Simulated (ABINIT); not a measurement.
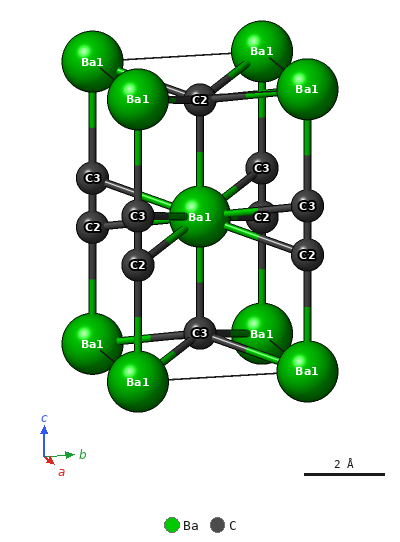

The structure as given in the input (ball-and-stick view of the cell 2 times as large as that of the calculation, set on its symmetry axes, seen slightly off an axis; atoms are numbered from 1 in the order of the input).

## BaC₂: phonons q calculation (part 1 of 2)

The run: phonons q calculation of BaC₂ (I4/mmm, 3 atoms in the cell). Method and program: Kohn-Sham DFT of a periodic cell, PBEsol, JTH PAW PBE v2.0, no spin polarisation (ABINIT 10.8.3).

The structure derives from a Materials Project entry.

## Output
```
.Version 10.8.3 of ABINIT
 DATASET    1 : space group I4/m m m (#139); Bravais tI (body-center tetrag.)
================================================================================
 Values of the parameters that define the memory need for DATASET  1.
     intxc =       0    ionmov =       0      iscf =      17    lmnmax =      18
     lnmax =       6     mgfft =      32  mpssoang =       3    mqgrid =    3001
     natom =       3  nloc_mem =       2    nspden =       1   nspinor =       1
    nsppol =       1      nsym =      16    n1xccc =       1    ntypat =       2
    occopt =       1   xclevel =       2
       mpw =        1208          nfft =       32768          nkpt =          59
Pmy_natom=         1
 PAW method is used; the additional fine FFT grid is defined by:
   mgfftf=        45    nfftf =     91125
================================================================================
================================================================================

 DATASET    2 : space group I4/m m m (#139); Bravais tI (body-center tetrag.)
================================================================================
 Values of the parameters that define the memory need for DATASET  2 (RF).
     intxc =       0      iscf =       7    lmnmax =      18     lnmax =       6
     mgfft =      32  mpssoang =       3    mqgrid =    3001     natom =       3
  nloc_mem =       2    nspden =       1   nspinor =       1    nsppol =       1
      nsym =      16    n1xccc =       1    ntypat =       2    occopt =       1
   xclevel =       2
      nfft =       32768          nkpt =         512
Pmy_natom=         1
================================================================================
================================================================================

--------------------------------------------------------------------------------
------------- Echo of variables that govern the present computation ------------
--------------------------------------------------------------------------------
 -outvars: echo values of preprocessed input variables --------
            acell      1.8897261259E+00  1.8897261259E+00  1.8897261259E+00 Bohr
              amu      1.37327000E+02  1.20110000E+01
           diemac      6.00000000E+00
             ecut      1.40000000E+01 Hartree
           getwfk1          0
           getwfk2          1
             iscf1         17
             iscf2          7
                       outvar_i_n : Printing only first  50 k-points.
              ixc     -116133
           jdtset        1    2
                       outvar_i_n : Printing only first  50 k-points.
           kptopt1          1
           kptopt2          3
         kptrlatt        8    0    0      0    8    0      0    0    8
          kptrlen      6.66248192E+01
            natom           3
            nband1          9
            nband2          9
           ndtset           2
            ngfft          32      32      32
          ngfftdg          45      45      45
             nkpt1         59
             nkpt2        512
             nqpt1          0
             nqpt2          1
            nstep          80
             nsym          16
           ntypat           2
        optdriver1          0
        optdriver2          1
        pawecutdg      2.80000000E+01 Hartree
          pawovlp     -1.0000000000E+00
         pawxcdev           0
           prtden           0
        prtebands           0
           prteig           0
            prtwf1          1
            prtwf2          0
              qpt1     0.00000000E+00  0.00000000E+00  0.00000000E+00
              qpt2     2.50000000E-01  2.50000000E-01  2.50000000E-01
           rfphon1          0
           rfphon2          1
            rprim     -2.2035210000E+00  2.2035210000E+00  3.6344930000E+00
                       2.2035210000E+00 -2.2035210000E+00  3.6344930000E+00
                       2.2035210000E+00  2.2035210000E+00 -3.6344930000E+00
          spgroup         139
           tolvrs1     1.00000000E-11
           tolvrs2     1.00000000E-08
           tolwfr1     1.00000000E-15
           tolwfr2     0.00000000E+00
            typat      1  2  2
           useylm           1
                       outvars : Printing only first  50 k-points.
           xangst      0.0000000000E+00  0.0000000000E+00  0.0000000000E+00
                       1.3441296315E-17  5.4171234042E-17  3.0020330661E+00
                       6.3596610099E-17  3.2504758015E-17  4.2669529339E+00
            xcart      0.0000000000E+00  0.0000000000E+00  0.0000000000E+00
                       2.5400368813E-17  1.0236879624E-16  5.6730203159E+00
                       1.2018017562E-16  6.1425090438E-17  8.0633724372E+00
             xred      0.0000000000E+00  0.0000000000E+00  0.0000000000E+00
                       4.1299200000E-01  4.1299200000E-01  1.5341930110E-17
                       5.8700800000E-01  5.8700800000E-01  2.1806320002E-17
            znucl       56.00000    6.00000

================================================================================

 chkinp: Checking input parameters for consistency, jdtset=   1.

 chkinp: Checking input parameters for consistency, jdtset=   2.

================================================================================
== DATASET  1 ==================================================================

--- !DatasetInfo
iteration_state: {dtset: 1, }
dimensions: {natom: 3, nkpt: 59, mband: 9, nsppol: 1, nspinor: 1, nspden: 1, mpw: 1208, }
cutoff_energies: {ecut:  14.0, pawecutdg:  28.0, }
electrons: {nelect:   1.80000000E+01, charge:   0.00000000E+00, occopt:   1.00000000E+00, tsmear:   1.00000000E-02, }
meta: {optdriver: 0, ionmov: 0, optcell: 0, iscf: 17, paral_kgb: 0, }
...

 Real(R)+Recip(G) space primitive vectors, cartesian coordinates (Bohr,Bohr^-1):
 R(1)= -4.1640512  4.1640512  6.8681964  G(1)=  0.0000000  0.1200754  0.0727993
 R(2)=  4.1640512 -4.1640512  6.8681964  G(2)=  0.1200754  0.0000000  0.0727993
 R(3)=  4.1640512  4.1640512 -6.8681964  G(3)=  0.1200754  0.1200754  0.0000000
 Unit cell volume ucvol=  4.7635949E+02 bohr^3
 Angles (23,13,12)=  1.25192029E+02  1.25192029E+02  8.12202093E+01 degrees

 Coarse grid specifications (used for wave-functions):

 getcut: wavevector=  0.0000  0.0000  0.0000  ngfft=  32  32  32
         ecut(hartree)=     14.000   => boxcut(ratio)=   2.10077

 Fine grid specifications (used for densities):

 getcut: wavevector=  0.0000  0.0000  0.0000  ngfft=  45  45  45
         ecut(hartree)=     28.000   => boxcut(ratio)=   2.04261

--- Pseudopotential description ------------------------------------------------
- pspini: atom type   1  psp file is ./Ba.GGA_PBE-JTH.xml
 Pseudopotential format is: paw10
 basis_size (lnmax)=  6 (lmn_size= 18), orbitals=   0   0   1   1   2   2
 Spheres core radius: rc_sph= 2.31518568
 Shapefunction is SIN type: shapef(r)=[sin(pi*r/rshp)/(pi*r/rshp)]**2
 Radius for shape functions =  1.90897922
 Compensation charge density is not taken into account in XC energy/potential

- pspini: atom type   2  psp file is ./C.GGA_PBE-JTH.xml
 Pseudopotential format is: paw10
 basis_size (lnmax)=  4 (lmn_size=  8), orbitals=   0   0   1   1
 Spheres core radius: rc_sph= 1.50736703
 Shapefunction is SIN type: shapef(r)=[sin(pi*r/rshp)/(pi*r/rshp)]**2
 Radius for shape functions =  1.30052589
 Compensation charge density is not taken into account in XC energy/potential

   1.26782870E+03                                ecore*ucvol(ha*bohr**3)
--------------------------------------------------------------------------------

================================================================================

--- !BeginCycle
iteration_state: {dtset: 1, }
solver: {iscf: 17, nstep: 80, nline: 4, wfoptalg: 10, }
tolerances: {tolwfr: 1.00E-15, tolvrs: 1.00E-11, }
...

     iter   Etot(hartree)      deltaE(h)  residm     nres2
 ETOT  1  -37.354230444126    -3.735E+01 4.850E-02 1.630E+01
 ETOT  2  -37.274597406017     7.963E-02 6.542E-05 1.535E+00
 ETOT  3  -37.272857178265     1.740E-03 7.796E-05 1.776E-01
 ETOT  4  -37.273182391285    -3.252E-04 1.378E-05 6.407E-03
 ETOT  5  -37.273274865904    -9.247E-05 2.760E-07 1.103E-03
 ETOT  6  -37.273303734121    -2.887E-05 5.259E-08 7.299E-05
 ETOT  7  -37.273305718655    -1.985E-06 6.735E-09 4.403E-06
 ETOT  8  -37.273305871420    -1.528E-07 5.102E-10 5.987E-07
 ETOT  9  -37.273305888573    -1.715E-08 1.855E-10 5.720E-08
 ETOT 10  -37.273305888370     2.038E-10 2.309E-11 1.000E-09
 ETOT 11  -37.273305888402    -3.239E-11 1.521E-13 3.115E-10
 ETOT 12  -37.273305888405    -3.006E-12 1.197E-13 3.821E-11
 ETOT 13  -37.273305888405    -3.695E-13 3.066E-15 2.625E-12
 ETOT 14  -37.273305888405     1.990E-13 1.149E-15 1.155E-13
 ETOT 15  -37.273305888405    -2.984E-13 9.965E-16 2.915E-14

 At SCF step   15  max residual=  9.96E-16 < tolwfr=  1.00E-15 AND nres2   =  2.91E-14 < tolvrs=  1.00E-11 =>converged.

 Cartesian components of stress tensor (hartree/bohr^3)
  sigma(1 1)=  7.84647497E-05  sigma(3 2)=  0.00000000E+00
  sigma(2 2)=  7.84647497E-05  sigma(3 1)=  0.00000000E+00
  sigma(3 3)=  8.13588620E-05  sigma(2 1)=  0.00000000E+00

--- !ResultsGS
iteration_state: {dtset: 1, }
comment   : Summary of ground state results
lattice_vectors:
- [ -4.1640512,   4.1640512,   6.8681964, ]
- [  4.1640512,  -4.1640512,   6.8681964, ]
- [  4.1640512,   4.1640512,  -6.8681964, ]
lattice_lengths: [   9.04714,    9.04714,    9.04714, ]
lattice_angles: [125.192, 125.192,  81.220, ] # degrees, (23, 13, 12)
lattice_volume:   4.7635949E+02
convergence: {deltae: -2.984E-13, res2:  2.915E-14, residm:  9.965E-16, diffor: null, }
etotal    :  -3.72733059E+01
entropy   :   0.00000000E+00
fermie    :   2.17104043E-02
cartesian_stress_tensor: # hartree/bohr^3
- [  7.84647497E-05,   0.00000000E+00,   0.00000000E+00, ]
- [  0.00000000E+00,   7.84647497E-05,   0.00000000E+00, ]
- [  0.00000000E+00,   0.00000000E+00,   8.13588620E-05, ]
pressure_GPa:  -2.3369E+00
xred      :
- [  0.0000E+00,   0.0000E+00,   0.0000E+00, Ba]
- [  4.1299E-01,   4.1299E-01,   1.5342E-17,  C]
- [  5.8701E-01,   5.8701E-01,   2.1806E-17,  C]
cartesian_forces: # hartree/bohr
- [ -1.06996406E-19,   1.42381111E-21,  -0.00000000E+00, ]
- [  3.62810147E-19,   3.75494957E-20,  -1.12827445E-03, ]
- [ -2.55813741E-19,  -3.89733068E-20,   1.12827445E-03, ]
force_length_stats: {min:   1.07005879E-19, max:   1.12827445E-03, mean:   7.52182963E-04, }
...

 Integrated electronic density in atomic spheres:
 ------------------------------------------------
 Atom  Sphere_radius  Integrated_density
    1        2.31519          6.47632104
    2        1.50737          2.55326814
    3        1.50737          2.55326814

================================================================================

 ----iterations are completed or convergence reached----

 Mean square residual over all n,k,spin=   55.750E-17; max=  99.645E-17
 reduced coordinates (array xred) for    3 atoms
       0.000000000000      0.000000000000      0.000000000000
       0.412992000000      0.412992000000      0.000000000000
       0.587008000000      0.587008000000      0.000000000000
 rms dE/dt=  6.3272E-03; max dE/dt=  7.7492E-03; dE/dt below (all hartree)
    1       0.000000000000      0.000000000000      0.000000000000
    2       0.007749210456      0.007749210456     -0.007749210456
    3      -0.007749210456     -0.007749210456      0.007749210456

 cartesian coordinates (angstrom) at end:
    1      0.00000000000000     0.00000000000000     0.00000000000000
    2      0.00000000000000     0.00000000000000     3.00203306611200
    3      0.00000000000000     0.00000000000000     4.26695293388800

 cartesian forces (hartree/bohr) at end:
    1     -0.00000000000000     0.00000000000000    -0.00000000000000
    2      0.00000000000000     0.00000000000000    -0.00112827444515
    3     -0.00000000000000    -0.00000000000000     0.00112827444515
 frms,max,avg= 5.3187367E-04 1.1282744E-03   0.000E+00  0.000E+00  0.000E+00 h/b

 cartesian forces (eV/Angstrom) at end:
    1     -0.00000000000000     0.00000000000000    -0.00000000000000
    2      0.00000000000000     0.00000000000000    -0.05801820468990
    3     -0.00000000000000    -0.00000000000000     0.05801820468990
 frms,max,avg= 2.7350044E-02 5.8018205E-02   0.000E+00  0.000E+00  0.000E+00 e/A
 length scales=  1.889726125908  1.889726125908  1.889726125908 bohr
              =  1.000000000000  1.000000000000  1.000000000000 angstroms
 Fermi (or HOMO) energy (hartree) =   0.02171   Average Vxc (hartree)=  -0.32681
 Eigenvalues (hartree) for nkpt=  59  k points:
 kpt#   1, nband=  9, wtk=  0.00195, kpt=  0.0000  0.0000  0.0000 (reduced coord)
  -0.93478   -0.42167   -0.38639   -0.38639   -0.38317   -0.06975   -0.04016   -0.00920
  -0.00920
 prteigrs : prtvol=0 or 1, do not print more k-points.
```

The command was `mpirun --bind-to none -np 4 abinit run.abi > log 2>&1`.
